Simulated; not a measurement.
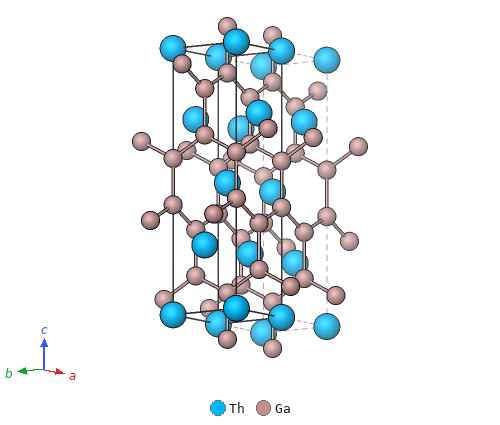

ThGa2 (space group I4_1/amd, No. 141). Coordinates: a calculation's input that goes back to an entry of the Crystallography Open Database (an earlier step may have relaxed or displaced it).

Bonds are taken as Ga–Ga below 3 Å; Th is left out of the net, as the electropositive filling of the structure; no other contact counts. Atoms with one bond or none are removed and atoms with two bonds are replaced by edges, until no such atom is left.

> What kind of net remains, and which atoms are its nodes?

A uninodal 3-connected, three-periodic net: Ga is a 3-connected node.

> Does the net have a name?

It is the ths net, known from the silicon net of alpha-ThSi2.

> Is the net interpenetrated?

It is a single net, without interpenetration.

> How many nodes does the smallest cycle have?

Ten.

The simplified net, drawn on the atoms' positions. Nodes are coloured by element. Short stubs are edges that leave the cut-out.

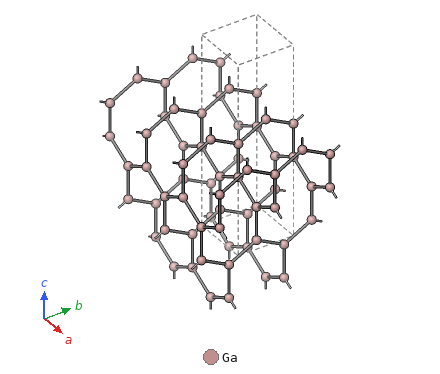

Cost: a run of the PBEsol single point behind this (6 atoms in its input) took 2.2 s of wall time on 8 threads of Arm Neoverse V1, with a peak memory of 0.73 GiB. The host was shared, and the program was a development build.
